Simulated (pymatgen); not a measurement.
# Mn₃V₂O₈: X-ray and neutron lines compared

Mn₃V₂O₈, orthorhombic, space group Cmce (No. 64), a = 6.260 Å, b = 11.725 Å and c = 8.494 Å. The two patterns below are simulations from the same structure, for X-rays of 0.1173 Å and neutrons of 2.52 Å (without magnetic scattering). The axis Q = 4π sin θ/λ doesn’t depend on the wavelength, so lines of the same planes stand at the same place.

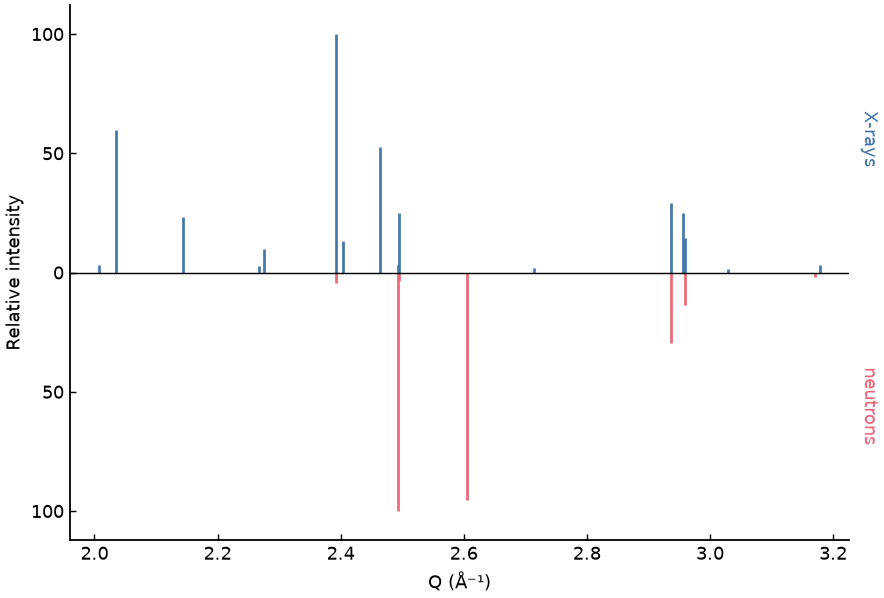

In the range that both cover, (221) (d = 2.626 Å) is the strongest line with X-rays and (202) (d = 2.519 Å) with neutrons. (202) goes from 3 % with X-rays to 100 % with neutrons. (221) goes from 100 % with X-rays to 4 % with neutrons. X-rays scatter from electrons, so Mn with 25 of them outweighs O with 8, and the atoms' scattering falls off towards high Q. Neutrons scatter from nuclei, without such a fall-off, and with scattering lengths that have nothing to do with the number of electrons: −3.7 fm for Mn, −0.4 fm for V and 5.8 fm for O. The negative sign of Mn and V means a phase opposite to that of the other nuclei. The X-ray pattern was computed with B factors of 0.8 to 1.2 Å², the neutron pattern with the atoms at rest. Both patterns are scaled to their strongest line in the range shown, and some weak lines are left out.

Run times and hardware (pymatgen, Mn3V2O8), all on 1 thread of Arm Neoverse V1, shared host:

| run | wall time |
| --- | --- |
| X-ray powder pattern | 1.7 s |
| neutron powder pattern | 1.6 s |
